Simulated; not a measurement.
# Sr on the Mg site in MgF₂: how the atoms around it move

Sr on the Mg site in MgF₂, a crystal with space group P4₂/mnm: neutral, in a supercell of 72 atoms. The atoms were relaxed with PBEsol.

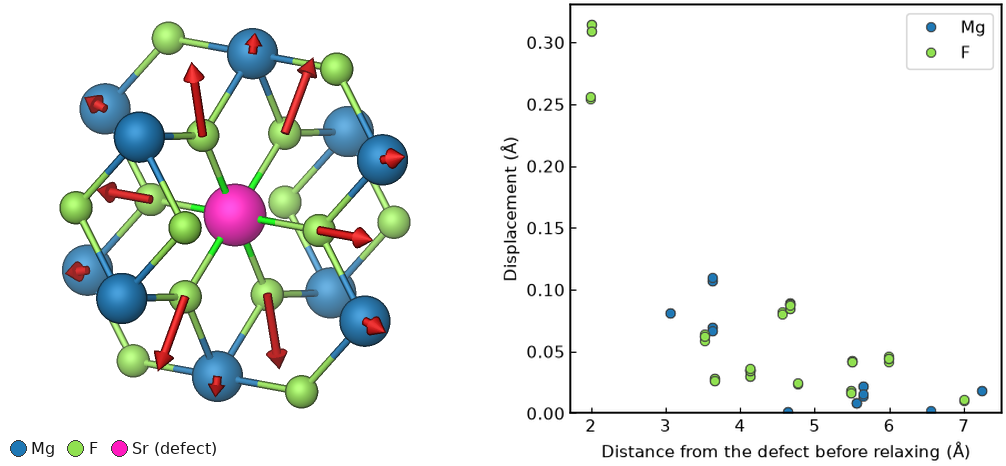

Left: the surroundings of the defect before relaxing, with arrows 5 times as long as the displacements. Right: how far each other atom moves.

The nearest neighbours of the Sr atom are six F. Their distance from it grows from 2.00 to 2.28 Å on average. The largest displacement of another atom is 0.31 Å; beyond 4.6 Å, half the shortest distance between a defect and its periodic image, no atom moves by more than 0.09 Å.

Measured cost: 89 s on 4 threads of Arm Neoverse V1, shared host (relaxation of atoms, PBEsol, SrMg23F48, 72 atoms, k-mesh 1×1×1, cutoff 420 eV).
